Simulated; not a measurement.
# Cr2B (I4/mcm): the equilibrium volume

Aim: the volume at which the pressure of Cr2B (I4/mcm) vanishes.

Method: DFT r²SCAN, scalar-relativistic, plane waves, PAW (the target; the first runs use scalar-relativistic PBE).

2 further runs of the same task are left out: 2 that didn't finish. Runs told in other sessions of the task aren't counted.

## 1. The structure to begin with

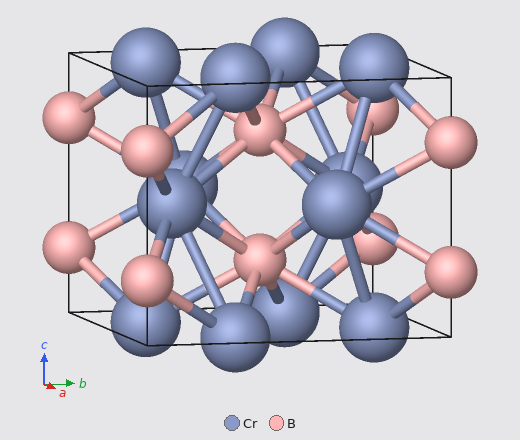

The starting structure, seen slightly off an axis (chromium light blue, boron pink). Atoms on the faces are drawn again on the opposite ones. The cell drawn here is the conventional one.

Structure file:

```xyz
6
Lattice="-2.6011 2.6011 2.1652 2.6011 -2.6011 2.1652 2.6011 2.6011 -2.1652" Properties=species:S:1:pos:R:3 pbc="T T T"
Cr    0.8688    3.4699    0.0000
Cr    1.7323    0.8688    0.0000
Cr    1.7323   -0.8688    2.1652
Cr    0.8688    1.7323    2.1652
B     0.0000    0.0000    1.0826
B     0.0000    0.0000    3.2478
```

Starting moments: Cr 2.00 μB.

## 2. Full relaxation (PBE, 6×6×6 mesh)

input.yaml

```yaml
crystal:
  lattice:
    - [-2.6011130201, 2.6011130201, 2.1651694879]
    - [2.6011130201, -2.6011130201, 2.1651694879]
    - [2.6011130201, 2.6011130201, -2.1651694879]
  atoms:
    - { symbol: Cr, position: [0.667, 0.167, 0.834], spin: 2.0 }
    - { symbol: Cr, position: [0.167, 0.333, 0.5], spin: 2.0 }
    - { symbol: Cr, position: [0.333, 0.833, 0.166], spin: 2.0 }
    - { symbol: Cr, position: [0.833, 0.667, 0.5], spin: 2.0 }
    - { symbol: B, position: [0.25, 0.25, 0.0] }
    - { symbol: B, position: [0.75, 0.75, 0.0] }
basis:
  ecutwfc: 420
  ecutrho_ratio: 4
kpoints:
  mp_grid: { grid: [6, 6, 6] }
hamiltonian:
  xc: pbe
scf:
  occupations: { method: gaussian, width: 0.05 }
output:
  forces: true
  stress: true
  eigenvalues: true
  populations: true
magnetization:
  spin_polarized: true
relax:
  f_tol: 0.03
  max_steps: 60
  cell: { stress_tol: 0.3 }
```

Launch:

```bash
$ dft run input.yaml --threads 4 --pin off --max-ram 7168MiB --backend cpu --events-out ev --progress --plain --runs-dir out
```

What it wrote:

```text
Warning: RAYON_NUM_THREADS=4 ignored (pool sized by the plan → 4); use --threads N
Engine: dft, aarch64-unknown-linux-gnu
Pseudopotentials: kind: paw
Pseudopotential: Cr, paw, valence charge 14, recommended cutoff 420 eV (normal), Cr.paw
Pseudopotential: B, paw, valence charge 3, recommended cutoff 420 eV (normal), B.paw
Functional definition: PBE
  parameter kappa = 0.804
  parameter beta = 0.06672455060314922
  exchange = pbe_x(kappa = kappa, mu = beta*pi^2/3)
  correlation = pbe_c(beta = beta)
Crystal: 6 atoms, lattice volume = 58.596 Å³
Basis set: ecut = 420 eV, 1151 PW (Γ), exchange–correlation on 60×60×60 points (8 copies of the dense FFT grid, shifted against one another)
Bands: 42, of which v1, the nominal top of the filled ones, is band 31 counted from 1 (30 counted from 0)
Symmetry: 16 space group operations
Space group: I4/mcm (ITA 140), of the structure as read, at distance tolerance 3.9e-5 Å
Magnetic group: BNS 140.541 (UNI 1201), of the structure as read, at distance tolerance 3.9e-5 Å
k-points: 30 of 216
Non-local potential: Cr, projectors of the file, l = 0: 3, l = 1: 2, l = 2: 3, l = 3: 1
Non-local potential: B, projectors of the file, l = 0: 2, l = 1: 2, l = 2: 1
PAW form: soft (Blöchl's): semilocal exchange-correlation on the pseudo side does not see the compensation charge
PAW one-centre angular grid: Cr, 590 points (default); XC on 64 Gauss nodes
PAW one-centre angular grid: B, 110 points (default); XC on 64 Gauss nodes
Initial density: superposition of atomic densities (chi_scale 0.1, normalization cell)
Starting moments: Σ|m| = 8 μB on 4 of 6 sites
Initial wavefunctions: pseudopotential atomic-orbital guess
Functional: x = pbe(κ = 0.804, μ = 0.2195149727645171), c = pbe(β = 0.06672455060314922)
SCF iter   1: F=—  HF=-13835.518508 eV  |F-HF|=—  |Δ(HF+E_count)|=         —  Δρ=1.91e-1 (↑1.91e-1 ↓9.29e-2)  dr2=4.75e1  dr2_m=2.19e0  M=4.097 μB ∫|m|=4.435 μB  β_m=0.30  ethr=3.10e-3  ⟨swp⟩=5.9  Hψ=8147  notcnv=0
Mixer restart at iter 1: flushing history
preconditioner: auto → Kerker (q_TF=auto, 2.754 Å⁻¹)  [metal: Δε(μ)=0.012 eV  Ē_g=6.860 eV  σ=0.050 eV  W_gap=0.13  n_scr=16 (ndim 8)  ℏωp=26.6 eV  f_vac=0.000  D(μ)=3.47/eV (n_scr^D=34)]
spin=Collinear: Kerker preconditioning applied to the charge; magnetization (m = ρ↑ − ρ↓) channel mixes plain (no charge-response kernel on spin).
SCF iter   2: F=—  HF=-13826.736200 eV  |F-HF|=—  |Δ(HF+E_count)|=    8.78e0  Δρ=9.79e-2 (↑9.79e-2 ↓4.60e-2)  dr2=1.21e1  dr2_m=8.93e-1  M=4.008 μB ∫|m|=4.384 μB  β_m=0.43  ethr=3.10e-3  ⟨swp⟩=3.0  Hψ=5724  notcnv=0  defer=153
SCF iter   3: F=—  HF=-13823.919277 eV  |F-HF|=—  |Δ(HF+E_count)|=    2.82e0  Δρ=2.93e-2 (↑2.79e-2 ↓2.93e-2)  dr2=3.42e-1  dr2_m=2.87e-1  M=3.396 μB ∫|m|=3.800 μB  β_m=0.72  ethr=3.10e-3  ⟨swp⟩=2.4  Hψ=5021  notcnv=0  defer=138
SCF iter   4: F=—  HF=-13824.737419 eV  |F-HF|=—  |Δ(HF+E_count)|=   8.18e-1  Δρ=1.69e-2 (↑1.69e-2 ↓1.54e-2)  dr2=2.59e-2  dr2_m=1.35e-1  M=2.216 μB ∫|m|=2.560 μB  β_m=0.86  ethr=5.51e-4  ⟨swp⟩=2.3  Hψ=5169  notcnv=0  defer=140
SCF iter   5: F=—  HF=-13825.099321 eV  |F-HF|=—  |Δ(HF+E_count)|=         —  Δρ=3.48e-2 (↑2.74e-2 ↓3.48e-2)  dr2=3.68e-2  dr2_m=5.14e-1  M=0.471 μB ∫|m|=0.714 μB  β_m=0.86  ethr=4.17e-5  ⟨swp⟩=2.0  Hψ=4935  notcnv=0  defer=140
Mixer restart at iter 5: flushing history
SCF iter   6: F=—  HF=-13825.042049 eV  |F-HF|=—  |Δ(HF+E_count)|=   5.73e-2  Δρ=1.74e-2 (↑1.74e-2 ↓7.66e-3)  dr2=5.28e-2  dr2_m=8.07e-2  M=0.212 μB ∫|m|=0.331 μB  β_m=0.93  ethr=4.17e-5  ⟨swp⟩=2.2  Hψ=4933  notcnv=0  defer=140
SCF iter   7: F=—  HF=-13825.066863 eV  |F-HF|=—  |Δ(HF+E_count)|=   2.48e-2  Δρ=1.18e-2 (↑5.50e-3 ↓1.18e-2)  dr2=1.26e-1  dr2_m=6.41e-3  M=0.073 μB ∫|m|=0.112 μB  β_m=0.75  ethr=4.17e-5  ⟨swp⟩=2.5  Hψ=5550  notcnv=0  defer=137
SCF iter   8: F=—  HF=-13825.027928 eV  |F-HF|=—  |Δ(HF+E_count)|=   3.89e-2  Δρ=1.19e-3 (↑4.31e-4 ↓1.19e-3)  dr2=6.78e-4  dr2_m=2.22e-4  M=0.026 μB ∫|m|=0.040 μB  β_m=0.88  ethr=4.17e-5  ⟨swp⟩=2.3  Hψ=5079  notcnv=0  defer=110
SCF iter   9: F=—  HF=-13825.028193 eV  |F-HF|=—  |Δ(HF+E_count)|=   2.65e-4  Δρ=3.50e-4 (↑1.18e-4 ↓3.50e-4)  dr2=5.02e-5  dr2_m=2.34e-5  M=0.007 μB ∫|m|=0.010 μB  β_m=0.94  ethr=1.09e-6  ⟨swp⟩=2.7  Hψ=4029  notcnv=0  defer=110
SCF iter  10: F=—  HF=-13825.028184 eV  |F-HF|=—  |Δ(HF+E_count)|=   9.33e-6  Δρ=3.56e-5 (↑3.56e-5 ↓3.00e-5)  dr2=1.20e-6  dr2_m=2.22e-7  M=0.001 μB ∫|m|=0.001 μB  β_m=0.97  ethr=8.09e-8  ⟨swp⟩=2.8  Hψ=4254  notcnv=0  defer=110
SCF iter  11: F=—  HF=-13825.028185 eV  |F-HF|=—  |Δ(HF+E_count)|=   7.91e-7  Δρ=2.45e-5 (↑2.45e-5 ↓1.12e-5)  dr2=4.77e-7  dr2_m=6.84e-8  M=0.001 μB ∫|m|=0.001 μB  β_m=0.98  ethr=1.94e-9  ⟨swp⟩=2.0  Hψ=3263  notcnv=0  defer=110
SCF iter  12: F=—  HF=-13825.028185 eV  |F-HF|=—  |Δ(HF+E_count)|=   2.47e-8  Δρ=2.51e-6 (↑2.29e-6 ↓2.51e-6)  dr2=4.09e-9  dr2_m=1.53e-9  M=0.000 μB ∫|m|=0.000 μB  β_m=0.99  ethr=7.70e-10  ⟨swp⟩=2.6  Hψ=4050  notcnv=0  defer=110
SCF iter  13: F=—  HF=-13825.028185 eV  |F-HF|=—  |Δ(HF+E_count)|=   3.39e-9  Δρ=1.07e-6 (↑1.07e-6 ↓7.57e-7)  dr2=8.48e-10  dr2_m=1.93e-10  M=0.000 μB ∫|m|=0.000 μB  β_m=1.00  ethr=6.60e-12  ⟨swp⟩=2.0  Hψ=4077  notcnv=0  defer=110
SCF iter  14: F=-13825.028185 eV  HF=-13825.028185 eV  |F-HF|=1.82e-12  |Δ(HF+E_count)|=  3.75e-10  Δρ=1.83e-7 (↑1.83e-7 ↓1.41e-7)  dr2=1.41e-11  dr2_m=9.19e-12  M=0.000 μB ∫|m|=0.000 μB  ethr=1.37e-12  ⟨swp⟩=6.9  Hψ=8730  notcnv=0
WARN: the starting moments were not kept: the SCF closed with an absolute magnetisation of 1.0e-5 μB, where they sum to 8 μB in size (4 sites). That is at most 0.1 of that sum. Measured as dr2_m measures the in/out step, that magnetisation stands 2.1e-11 eV from none, at or under the dr2_threshold of 1.0e-7 eV: it is no larger than a step whose dr2_m would equal this threshold. The system may hold no moment; this SCF shows only that its start led to no more than that. To try another start: raise the starting moments (crystal.atoms[].spin, magnetization.per_species, magnetization.initial_magnetization, or on a non-collinear deck that types none of these the spinor_matrix: blocks that start its atoms; where the total moment is fixed, keep their sum and leave initial_magnetization as it is; typed ones take the place of any that the run laid by itself, positive ones on a crystal's lanthanoids without a Hubbard term where scf.initial_density.shell_occupations: [] is typed) or, if the notice of its spin-set hold's release reads "site moments contracting" or "site moments show no strong build", lengthen the hold (scf.mixing.spin_hold: { on: { confirm: 4 } }). Each may lead to a state that holds a moment. A second SCF, from the converged charge density, with the starting moments and any scf.initial_density.shell_occupations laid on it anew, would have followed, and was not run: the deck does not ask for one (magnetization.retry_lost_moments is false, the default). To let it run, set magnetization.retry_lost_moments: true and run the deck again, where that key's refused combinations let it; where memory then withholds it, that run's warning says so.
SCF 1 converged in 14 iterations: F = -13825.028185 eV  dr2 = 1.41e-11
relax step   1: F+E_penalty+E_count = -13825.02818484 eV  Δ(F+E_penalty+E_count) = +0.000e0 eV  max|allowed force component| = 2.490e-2 eV/Å  Δτ_max = 0.0000 Å  P = -10.560 GPa  Ω = 58.596 Å³  (14 SCF iters, dr2 threshold 1.00e-7 eV, accepted)
[... 21 lines left out ...]
relax step   2: F+E_penalty+E_count = -13825.10397555 eV  Δ(F+E_penalty+E_count) = -7.579e-2 eV  max|allowed force component| = 4.830e-3 eV/Å  Δτ_max = 0.0060 Å  P = -2.366 GPa  Ω = 56.798 Å³  energy of the carried Pulay correction = +1.574e-3 eV  (10 SCF iters, dr2 threshold 6.00e-7 eV, accepted)
[... 17 lines left out ...]
relax step   3: F+E_penalty+E_count = -13825.10813595 eV  Δ(F+E_penalty+E_count) = -4.160e-3 eV  max|allowed force component| = 2.198e-4 eV/Å  Δτ_max = 0.0013 Å  P = +0.157 GPa  Ω = 56.300 Å³  energy of the carried Pulay correction = +2.016e-3 eV  (9 SCF iters, dr2 threshold 6.00e-7 eV, accepted)
[... 12 lines left out ...]
relax step   4: F+E_penalty+E_count = -13825.10633083 eV  Δ(F+E_penalty+E_count) = +1.805e-3 eV  max|allowed force component| = 3.088e-4 eV/Å  Δτ_max = 0.0000 Å  P = +0.137 GPa  Ω = 56.300 Å³  stress off target by 2.47e-1 GPa  SCF on the basis re-selected at this cell (its energy is not comparable with the rows above)  (6 SCF iters)
basis re-selected at this cell: Δ(F+E_penalty+E_count) = +1.805e-3 eV, ΔP = -0.020 GPa vs the last step (what re-selecting the basis moved, of the pressure what is left beyond the Pulay correction that the steps carried, after the strain that the cell walked since its last selection, with what the two solves' SCF thresholds leave and, on support functions, any second-order correction that the steps lacked; it is no measure of the basis error at this ecutwfc). This SCF's stress stands 2.47e-1 GPa from its target on what of the cell is left free (relax.cell.stress_tol is 3.00e-1 GPa) and its largest allowed force component is 3.09e-4 eV/Å (relax.f_tol is 3.00e-2 eV/Å): within both
SCF converged after 6 iterations
Magnetization: 0.0000 μB (31.0000 up, 31.0000 down)
Absolute magnetization: 0.0000 μB (∫|ρ↑−ρ↓|, with the PAW one-centre terms)
Spin contamination: 0.0000 ħ² per cell (⟨S²⟩ above its minimum at these occupations)
Per-site moments (μB) at R_I (Å): [(1.847318304594947e-8, 0.9042682454811424), (1.847318321917307e-8, 0.9042682454811426), (1.8473183000053702e-8, 0.9042682454811426), (1.8473183027039735e-8, 0.9042682454811426), (-3.306090161946942e-9, 0.8820911646616897), (-3.306090113346148e-9, 0.8820911646616897)]
Free energy (F): -13825.106331 eV
Harris-Foulkes:  -13825.106331 eV  (|F-HF|=1.60e-10)
Internal energy: -13825.100594 eV  (E = F + TS)
E sigma→0 (E₀):  -13825.103462 eV
Entropy (-TS):   -0.005737 eV (-0.956 meV/atom)
Fermi energy:    18.564238 eV
--- Per-component energies (eV) ---
  E_band       = -556.333044
  E_kinetic    = 1473.600613
  E_local      = -5040.940862  (includes V_loc(G=0)·N_el)
  E_nonlocal   = 333.708548
  E_hartree    = 2215.869558
  E_xc         = -628.121944
  E_vxc        = -796.054725  (∫ρ·V_xc dr)
  E_paw        = -4934.306901  (= ΣΔE_a)
  E_vpaw       = -958.388553  (= ΣTr[D̂ρ^β])
  E_aug_tail   = 0.001593  (compensation charges beyond the density's cutoff)
  E_ewald      = -7244.911199
  E_smearing   = -0.005737  (= −TS)
  E_closure    = 0.000000  (closes the sum)
  Σ components = -13825.106331   (vs F -13825.106331, Δ=0.00e0)
--- Forces (eV/Å), atoms counted from 1 ---
  atom   1  Cr    -0.00030877    -0.00030877     0.00000000
  atom   2  Cr     0.00030877    -0.00030877     0.00000000
  atom   3  Cr     0.00030877     0.00030877     0.00000000
  atom   4  Cr    -0.00030877     0.00030877     0.00000000
  atom   5  B      0.00000000     0.00000000     0.00000000
  atom   6  B      0.00000000    -0.00000000     0.00000000
  max |Σ_I F_I| component: 2.78e-17 eV/Å
--- Stress (GPa, compression-positive) ---
        0.081337      -0.000000      -0.000000
       -0.000000       0.081337       0.000000
        0.000000      -0.000000       0.247078
  P = ⅓ Tr σ = 0.1366 GPa (1.366 kbar)
--- Band table (eV; the first three rows and the last of 60) ---
  k-point 0 ↑: bands = ["-53.2062", "-53.0899", "-53.0001", "-53.0001", "-24.6683", "-24.6588", "-24.6588", "-24.6377", "-24.6377", "-24.5459", "-24.5398", "-24.3977", "-24.3462", "-24.1213", "-24.0797", "-24.0797", "7.0397", "12.2647", "14.1293", "14.4363", "14.7932", "14.7932", "15.5919", "15.8598", "15.8598", "15.9937", "15.9937", "16.6063", "17.8397", "18.1246", "18.4560", "18.8191", "18.8191", "19.2831", "19.8428", "19.8428", "20.4459", "21.5385", "22.2992", "22.2992", "23.3245", "23.3245"]
[... 3 lines left out ...]
--- Relaxed structure (3 steps of the walk, 3 accepted, 1 SCFs on fresh bases) ---
  F+E_penalty+E_count = -13825.10633083 eV   max|allowed force component| = 3.088e-4 eV/Å   (the final SCF, on the basis selected at the relaxed cell)
  cell:  # Å, volume = 56.2996 Å³
    - [-2.565534091507392, 2.565534091507392, 2.138402823422278]
    - [2.565534091507392, -2.565534091507392, 2.138402823422278]
    - [2.565534091507392, 2.565534091507392, -2.138402823422278]
  atoms:
    - { symbol: Cr, position: [0.6660139828507166, 0.16601398285071642, 0.832027965701433] }
    - { symbol: Cr, position: [0.16601398285071645, 0.3339860171492836, 0.5] }
    - { symbol: Cr, position: [0.33398601714928355, 0.8339860171492834, 0.1679720342985671] }
    - { symbol: Cr, position: [0.8339860171492834, 0.6660139828507164, 0.5] }
    - { symbol: B, position: [0.24999999999999997, 0.24999999999999997, 3.473520002486645e-20] }
    - { symbol: B, position: [0.75, 0.75, 3.473520002486644e-20] }
--- Löwdin populations: 6 sites ---
  site symbol       q [e]    m [muB]
     0     Cr     13.6006     0.0000
     1     Cr     13.6006     0.0000
     2     Cr     13.6006     0.0000
     3     Cr     13.6006     0.0000
     4      B      3.6542    -0.0000
     5      B      3.6542    -0.0000
  spilling = 0.004661 (of n_electrons = 62.000000)
```

Wall time 24 s (4 threads of Arm Neoverse N1, shared host); peak memory 0.47 GiB.

How the relaxation went:

```csv
step,energy from step 1 (meV/atom),largest force component (eV/Å),pressure (GPa),volume (Å³/atom)
1,0.0,0.025,-10.56,9.766
2,-12.6,0.005,-2.37,9.466
3,-13.3,0.000,0.16,9.383
4,-13.0,0.000,0.14,9.383
```

Step 1 is the start. Step 4 repeats the geometry before it on a plane-wave basis chosen anew for the final cell, which shifts the energy by +0.3 meV/atom.

In short: volume 9.383 Å³/atom, pressure 0.14 GPa, metallic, no moment left.

[end of part 1 of 4]
